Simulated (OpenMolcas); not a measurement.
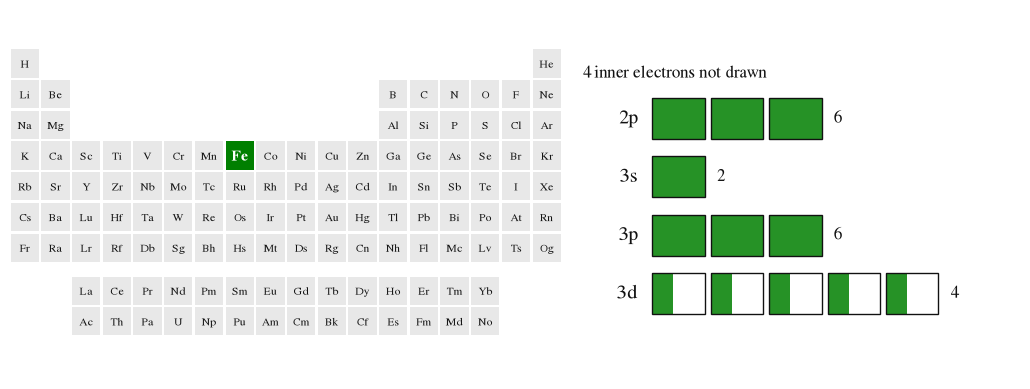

Left, the place of iron in the periodic table; right, the outer shells of the leading configuration of the lowest level: a box for each of the 2l + 1 orbitals, shaded by the share of the shell that is filled, with the electron count at the right.

**Multiconfigurational calculation for Fe⁴⁺ (part 1 of 2)**

- system: Fe⁴⁺, among 6 point charges of −2 e at 2.04 Å, trigonal antiprism (D3d), axial distortion 0.86, whose field is part of the energies.
- method: state-averaged CASSCF, active space 4 electrons in the shell 3d, basis ANO-RCC-VDZP, DKH2 scalar Hamiltonian, spin-orbit coupling by RASSI with atomic mean-field integrals (OpenMolcas)

**Input**
```
&GATEWAY
Coord
1

Fe 0.0 0.0 0.0
Basis=ANO-RCC-VDZP
Group=XYZ
NoMove
AngMom=0.0 0.0 0.0
AMFI
XField
3 Angstrom 0
0.000000 1.493724 1.389384 -2.000000
1.293603 -0.746862 1.389384 -2.000000
1.293603 0.746862 -1.389384 -2.000000
&SEWARD
&RASSCF
FileOrb=start.orb
Symmetry=1
Spin=5
nActEl=4 0 0
Inactive=3 6
Ras2=5 0
CIRoot=5 5 1
SDav=5
CIMx=300
Iter=120 100
PrWF=0.3
OrbListing=Nothing
MaxOrb=0
>>> COPY $Project.JobIph JOB001
&RASSCF
FileOrb=start.orb
Symmetry=1
Spin=3
nActEl=4 0 0
Inactive=3 6
Ras2=5 0
CIRoot=45 45 1
SDav=45
CIMx=300
Iter=120 100
PrWF=0.3
OrbListing=Nothing
MaxOrb=0
>>> COPY $Project.JobIph JOB002
&RASSCF
FileOrb=start.orb
Symmetry=1
Spin=1
nActEl=4 0 0
Inactive=3 6
Ras2=5 0
CIRoot=50 50 1
SDav=50
CIMx=300
Iter=120 100
PrWF=0.3
OrbListing=Nothing
MaxOrb=0
>>> COPY $Project.JobIph JOB003
&RASSI
NrOfJobIphs=3 5 45 50
1 2 3 4 5
1 2 3 4 5 6 7 8 9 10 11 12 13 14 15 16 17 18 19 20 21 22 23 24 25 26 27
28 29 30 31 32 33 34 35 36 37 38 39 40 41 42 43 44 45
1 2 3 4 5 6 7 8 9 10 11 12 13 14 15 16 17 18 19 20 21 22 23 24 25 26 27
28 29 30 31 32 33 34 35 36 37 38 39 40 41 42 43 44 45 46 47 48 49 50
IphNames
JOB001
JOB002
JOB003
EJob
SpinOrbit
DIPRint=1.0
SOCoupling=1000.0
Subsets=2
Property=9
'ANGMOM' 1 'ANGMOM' 2 'ANGMOM' 3 'MLTPL  1' 1 'MLTPL  1' 2 'MLTPL  1' 3
'AMFI' 1 'AMFI' 2 'AMFI' 3
SOProperty=3
'ANGMOM' 1 'ANGMOM' 2 'ANGMOM' 3
```

The file start.orb holds starting orbitals from an earlier step. A driver script formed the levels outside the program, from RASSI's spin-orbit matrix and the active-space energies, averaged over the components of each term or state.

Hardware: 1 CPU thread, shared host.

Run as:
```bash
OMP_NUM_THREADS=1 MOLCAS_MEM=1689 MOLCAS_PROJECT=a pymolcas a.inp > a.log  # once for each step of the input, in one work folder
```

**The program's output (extracts)**
```
--- SEWARD ---
Basis set label: FE.ANO-RCC...5S4P2D1F.

      Electronic valence basis set:
      ------------------
      Associated Effective Charge  26.000000 au
      Associated Actual Charge     26.000000 au
      Nuclear Model: Point charge

      Shell  nPrim  nBasis  Cartesian Spherical Contaminant
         s      21       5        X
         p      15       4        X
         d      10       2                 X
         f       6       1                 X
                  Relativistic Douglas-Kroll-Hess integrals:
                    - DKH order of Hamiltonian: 2
                    - DKH order of Properties : 0
                  Atomic mean-field integrals
--- RASSCF ---
Wave function specifications:
      -----------------------------

      Number of closed shell electrons          18
      Number of electrons in active shells       4
      Max number of holes in RAS1 space          0
      Max nr of electrons in RAS3 space          0
      Number of inactive orbitals                9
      Number of active orbitals                  5
      Number of secondary orbitals              20
      Spin quantum number                      2.0
      State symmetry                             1
Orbital specifications:
      -----------------------

      Symmetry species                           1   2
                                                ag  au
      Frozen orbitals                            0   0
      Inactive orbitals                          3   6
      Active orbitals                            5   0
      RAS1 orbitals                              0   0
      RAS2 orbitals                              5   0
      RAS3 orbitals                              0   0
      Secondary orbitals                         7  13
      Deleted orbitals                           0   0
      Number of basis functions                 15  19
      Number of CSFs                             5
      Number of root(s) required                 5
      Iter CI   SX   CI       RASSCF       Energy    max ROT     max BLB   max BLB  Level Ln srch  Step   QN
          iter iter root      energy       change     param      element    value   shift minimum  type update
 Nr of preliminary CI iterations:   1
      Total energies have been shifted. Add                -1000.00 au
        1   1    7    0  -279.36243660    0.00E+00   2.36E-01*   6  12 2 -6.68E-01*  0.00   0.00    SX    NO
        2   1    7    0  -279.93378580   -5.71E-01*  2.62E-02    5  11 2  2.40E-01*  0.01   0.00    SX    NO
        3   1    6    0  -279.94990368   -1.61E-02* -2.18E-02    6  12 2 -3.74E-02*  0.00   0.00    SX    NO
        4   1    6    0  -279.95160185   -1.70E-03*  9.41E-03    5  11 2  2.31E-02*  0.00   0.00    SX    NO
        5   1    6    0  -279.95195392   -3.52E-04*  3.07E-03    6  12 2 -1.05E-02*  0.00   0.68    QN   YES
        6   1    5    0  -279.95206018   -1.06E-04*  2.08E-04    6  12 2 -1.38E-04*  0.00   1.02    QN   YES
        7   1    4    0  -279.95206022   -4.04E-08* -1.17E-04    6  10 1 -7.58E-05   0.00   0.74    QN   YES
        8   1    4    0  -279.95206023   -9.46E-09   1.97E-05    6  10 1  1.55E-05   0.00   0.80    QN   YES
      Convergence after  8 iterations
        9   1    4    0  -279.95206023   -9.14E-10   1.97E-05    6  12 2 -2.16E-06   0.00   0.80    QN   YES
      Natural orbitals and occupation numbers for root  1
      sym 1:   1.000000   0.000000   1.000000   1.000000   1.000000
      Natural orbitals and occupation numbers for root  2
      sym 1:  -0.000000   1.000000   1.000000   1.000000   1.000000
      Natural orbitals and occupation numbers for root  3
      sym 1:   1.000000   0.000000   1.000000   1.000000   1.000000
::    RASSCF root number  1 Total energy:  -1279.96088208
::    RASSCF root number  2 Total energy:  -1279.96088208
::    RASSCF root number  3 Total energy:  -1279.95924177
::    RASSCF root number  4 Total energy:  -1279.93964760
::    RASSCF root number  5 Total energy:  -1279.93964760
--- RASSCF ---
Wave function specifications:
      -----------------------------

      Number of closed shell electrons          18
      Number of electrons in active shells       4
      Max number of holes in RAS1 space          0
      Max nr of electrons in RAS3 space          0
      Number of inactive orbitals                9
      Number of active orbitals                  5
      Number of secondary orbitals              20
      Spin quantum number                      1.0
      State symmetry                             1
Orbital specifications:
      -----------------------

      Symmetry species                           1   2
                                                ag  au
      Frozen orbitals                            0   0
      Inactive orbitals                          3   6
      Active orbitals                            5   0
      RAS1 orbitals                              0   0
      RAS2 orbitals                              5   0
      RAS3 orbitals                              0   0
      Secondary orbitals                         7  13
      Deleted orbitals                           0   0
      Number of basis functions                 15  19
      Number of CSFs                            45
      Number of root(s) required                45
      Iter CI   SX   CI       RASSCF       Energy    max ROT     max BLB   max BLB  Level Ln srch  Step   QN
          iter iter root      energy       change     param      element    value   shift minimum  type update
 Nr of preliminary CI iterations:   1
      Total energies have been shifted. Add                -1000.00 au
        1   1    6    0  -279.76516356    0.00E+00   1.08E-02    5  13 1 -1.24E-02*  0.00   0.00    SX    NO
        2   1    6    0  -279.76598633   -8.23E-04* -3.58E-03    6  12 2 -1.42E-02*  0.00   0.00    SX    NO
        3   1    6    0  -279.76609270   -1.06E-04*  1.79E-03    6  12 2  5.49E-03*  0.00   0.00    SX    NO
        4   1    6    0  -279.76611513   -2.24E-05* -8.28E-04    6  12 2 -2.65E-03*  0.00   0.00    SX    NO
        5   1    5    0  -279.76612006   -4.94E-06*  2.62E-04    4  11 2  1.23E-03*  0.00   0.68    QN   YES
        6   1    4    0  -279.76612149   -1.42E-06*  5.90E-05    5  10 1 -2.48E-05   0.00   1.00    QN   YES
        7   1    4    0  -279.76612149   -1.14E-09   2.43E-05    5  10 1  1.74E-05   0.00   0.59    QN   YES
      Convergence after  7 iterations
        8   1    4    0  -279.76612149   -1.15E-09   2.43E-05    4   8 2  1.08E-08   0.00   0.59    QN   YES
      Natural orbitals and occupation numbers for root  1
      sym 1:   0.994768   1.325209   0.356846   0.325967   0.997210
      Natural orbitals and occupation numbers for root  2
      sym 1:   1.325129   0.988295   0.325373   0.357518   1.003685
      Natural orbitals and occupation numbers for root  3
      sym 1:   1.106638   1.106638   0.419205   0.419205   0.948315
::    RASSCF root number  1 Total energy:  -1279.84226311
::    RASSCF root number  2 Total energy:  -1279.84226311
::    RASSCF root number  3 Total energy:  -1279.83706066
::    RASSCF root number  4 Total energy:  -1279.83580218
::    RASSCF root number  5 Total energy:  -1279.83580218
::    RASSCF root number  6 Total energy:  -1279.83319244
::    RASSCF root number  7 Total energy:  -1279.83299819
::    RASSCF root number  8 Total energy:  -1279.83299819
::    RASSCF root number  9 Total energy:  -1279.83165997
::    RASSCF root number 10 Total energy:  -1279.83009926
::    RASSCF root number 11 Total energy:  -1279.83009926
::    RASSCF root number 12 Total energy:  -1279.82241888
::    RASSCF root number 13 Total energy:  -1279.82241888
::    RASSCF root number 14 Total energy:  -1279.81865968
::    RASSCF root number 15 Total energy:  -1279.81821223
::    RASSCF root number 16 Total energy:  -1279.81821223
::    RASSCF root number 17 Total energy:  -1279.81189380
::    RASSCF root number 18 Total energy:  -1279.81091402
::    RASSCF root number 19 Total energy:  -1279.81006961
::    RASSCF root number 20 Total energy:  -1279.81006961
::    RASSCF root number 21 Total energy:  -1279.80790172
::    RASSCF root number 22 Total energy:  -1279.80260825
::    RASSCF root number 23 Total energy:  -1279.79652828
::    RASSCF root number 24 Total energy:  -1279.79652828
::    RASSCF root number 25 Total energy:  -1279.79630350
::    RASSCF root number 26 Total energy:  -1279.79540791
::    RASSCF root number 27 Total energy:  -1279.79540791
::    RASSCF root number 28 Total energy:  -1279.79405756
::    RASSCF root number 29 Total energy:  -1279.78993997
::    RASSCF root number 30 Total energy:  -1279.78993997
--- RASSCF ---
Wave function specifications:
      -----------------------------

      Number of closed shell electrons          18
      Number of electrons in active shells       4
      Max number of holes in RAS1 space          0
      Max nr of electrons in RAS3 space          0
      Number of inactive orbitals                9
      Number of active orbitals                  5
      Number of secondary orbitals              20
      Spin quantum number                      0.0
      State symmetry                             1
Orbital specifications:
      -----------------------

      Symmetry species                           1   2
                                                ag  au
      Frozen orbitals                            0   0
      Inactive orbitals                          3   6
      Active orbitals                            5   0
      RAS1 orbitals                              0   0
      RAS2 orbitals                              5   0
      RAS3 orbitals                              0   0
      Secondary orbitals                         7  13
      Deleted orbitals                           0   0
      Number of basis functions                 15  19
      Number of CSFs                            50
      Number of root(s) required                50
      Iter CI   SX   CI       RASSCF       Energy    max ROT     max BLB   max BLB  Level Ln srch  Step   QN
          iter iter root      energy       change     param      element    value   shift minimum  type update
 Nr of preliminary CI iterations:   1
      Total energies have been shifted. Add                -1000.00 au
        1   1    6    0  -279.67363862    0.00E+00   6.69E-03    7  14 1 -8.63E-03*  0.00   0.00    SX    NO
        2   1    6    0  -279.67385350   -2.15E-04*  2.16E-03    6  12 2 -7.27E-03*  0.00   0.00    SX    NO
        3   1    6    0  -279.67388026   -2.68E-05* -1.08E-03    6  12 2  2.73E-03*  0.00   0.00    SX    NO
        4   1    5    0  -279.67388580   -5.54E-06* -4.93E-04    6  12 2 -1.32E-03*  0.00   0.00    SX    NO
        5   1    5    0  -279.67388699   -1.19E-06*  1.56E-04    5  10 2  6.05E-04*  0.00   0.68    QN   YES
        6   1    3    0  -279.67388732   -3.29E-07* -1.37E-05    8  10 1  5.81E-06   0.00   1.00    QN   YES
        7   1    3    0  -279.67388732   -8.57E-11  -5.22E-06    8  10 1 -3.57E-06   0.00   0.61    QN   YES
      Convergence after  7 iterations
        8   1    3    0  -279.67388732   -5.41E-11  -5.22E-06    5   7 2  1.13E-08   0.00   0.61    QN   YES
      Natural orbitals and occupation numbers for root  1
      sym 1:   1.230612   0.986719   0.417635   0.414619   0.950414
      Natural orbitals and occupation numbers for root  2
      sym 1:   0.950405   0.414134   0.986738   0.418121   1.230603
      Natural orbitals and occupation numbers for root  3
      sym 1:   1.430988   0.175851   0.481087   0.481086   1.430988
::    RASSCF root number  1 Total energy:  -1279.78038215
::    RASSCF root number  2 Total energy:  -1279.78038215
::    RASSCF root number  3 Total energy:  -1279.78021123
::    RASSCF root number  4 Total energy:  -1279.77908537
::    RASSCF root number  5 Total energy:  -1279.77892564
::    RASSCF root number  6 Total energy:  -1279.77892564
::    RASSCF root number  7 Total energy:  -1279.77464830
::    RASSCF root number  8 Total energy:  -1279.77265359
::    RASSCF root number  9 Total energy:  -1279.77177735
::    RASSCF root number 10 Total energy:  -1279.77177734
::    RASSCF root number 11 Total energy:  -1279.77023709
::    RASSCF root number 12 Total energy:  -1279.76785001
::    RASSCF root number 13 Total energy:  -1279.76785001
::    RASSCF root number 14 Total energy:  -1279.76243851
::    RASSCF root number 15 Total energy:  -1279.76079209
::    RASSCF root number 16 Total energy:  -1279.76079209
::    RASSCF root number 17 Total energy:  -1279.75634189
::    RASSCF root number 18 Total energy:  -1279.75634189
::    RASSCF root number 19 Total energy:  -1279.75240393
::    RASSCF root number 20 Total energy:  -1279.75240393
::    RASSCF root number 21 Total energy:  -1279.75153858
::    RASSCF root number 22 Total energy:  -1279.74949084
::    RASSCF root number 23 Total energy:  -1279.72924475
::    RASSCF root number 24 Total energy:  -1279.72511021
::    RASSCF root number 25 Total energy:  -1279.72511021
::    RASSCF root number 26 Total energy:  -1279.71173182
::    RASSCF root number 27 Total energy:  -1279.71173182
::    RASSCF root number 28 Total energy:  -1279.69835593
::    RASSCF root number 29 Total energy:  -1279.68925582
::    RASSCF root number 30 Total energy:  -1279.68894498
```

(Continued in part 2.) Outcome of the run: converged.

The OpenMolcas run behind this took 22 s on one thread (processor not recorded).
